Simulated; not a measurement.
# Magnetic order in a calculation of GdAlCu₄

GdAlCu₄ (space group P6̄m2, No. 187). Collinear spins, PBEsol+U. Arrows show the moments; their direction in space is only a way to draw them. Other atoms are drawn small. Thin lines mark a cell that repeats in the calculation.

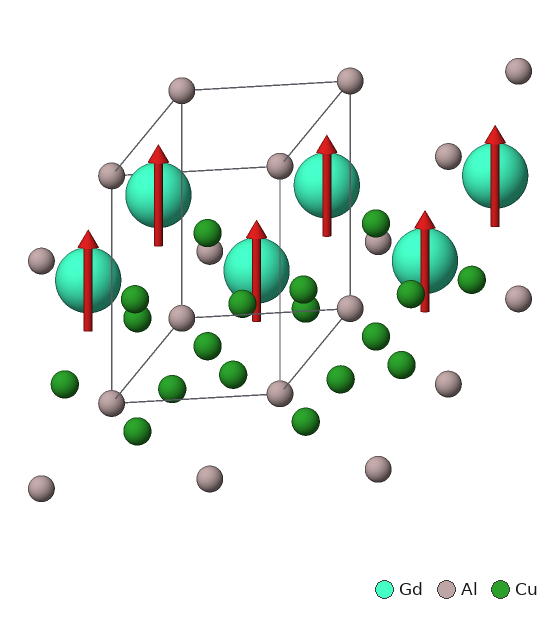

The Gd atoms carry 7.12 μB each, as the program attributes them to the atoms. The cell that ran holds one such atom, so the moments of all Gd atoms are parallel by construction. One run doesn't tell whether another order has a lower energy.

Measured cost: 48 s on 4 threads of Arm Neoverse V1, shared host (SCF, PBEsol+U, spin-polarised, GdAlCu4, 6 atoms, k-mesh 8×8×8, cutoff 420 eV).
